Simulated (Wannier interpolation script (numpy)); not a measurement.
# Spin Hall conductivity of PtAu

PtAu in the trigonal space group R3̄m, with a = 2.819 Å and c = 14.260 Å. PBE with spin–orbit coupling in Quantum ESPRESSO, Wannier interpolation from 6 × 6 × 6 to 72 × 72 × 72 k-points, with Fermi occupations at 100 K. In σ^z_xy the upper letter is the direction of the spin, the lower ones those of current and field. The unit, (ħ/e) S/cm, gives half the numbers of ħ/2e. Here x lies along a and z along c.

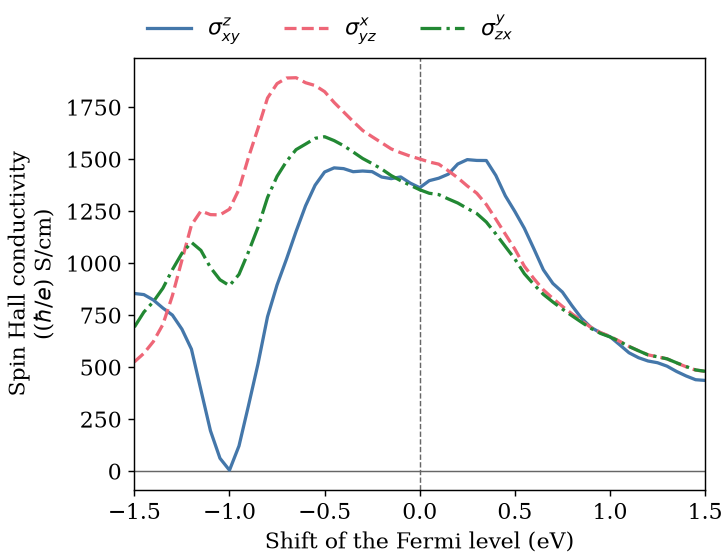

The component σ^z_xy of the neutral crystal, at zero shift, is 1360 (ħ/e) S/cm. Within 0.1 eV to either side it stays between 1360 and 1420 (ħ/e) S/cm. σ^z_xy keeps its sign over the range shown. σ^z_xy lies farthest from zero at +0.25 eV, with 1500 (ħ/e) S/cm. The unnamed code, with its own potentials, gives 1380 (ħ/e) S/cm for the same cell (σ^z_xy). Small kinks in the curve can come from the finite mesh. The other components shown are σ^x_yz = 1500 and σ^y_zx = 1350 (ħ/e) S/cm at the Fermi level. The bands are held fixed while the Fermi level moves. Impurity scattering (skew scattering, side jump) isn't included. Whether PtAu takes this structure at room conditions isn't tested here.

Unless a measurement is named, the values are calculated.

Measured cost of this study's runs, whether or not they are used above (PBE, spin-orbit, PtAu, 2 atoms, cutoff 966 eV), on shared hosts:

| program | run | k-mesh | hardware | wall time |
| --- | --- | --- | --- | --- |
| Quantum ESPRESSO's pw.x | SCF | 9×9×9 | 4 MPI ranks of Arm Neoverse V1 | 4.9 min |
| Quantum ESPRESSO's pw.x | states at fixed density | 6×6×6 | 4 MPI ranks of Arm Neoverse V1 | 16 min |
| Wannier interpolation script | sums over meshes up to 72×72×72 | 6×6×6 | 4 threads of Arm Neoverse V1 | 66 s |

Each time is that of one step. Some steps read the files of earlier runs, which need not all be listed here.
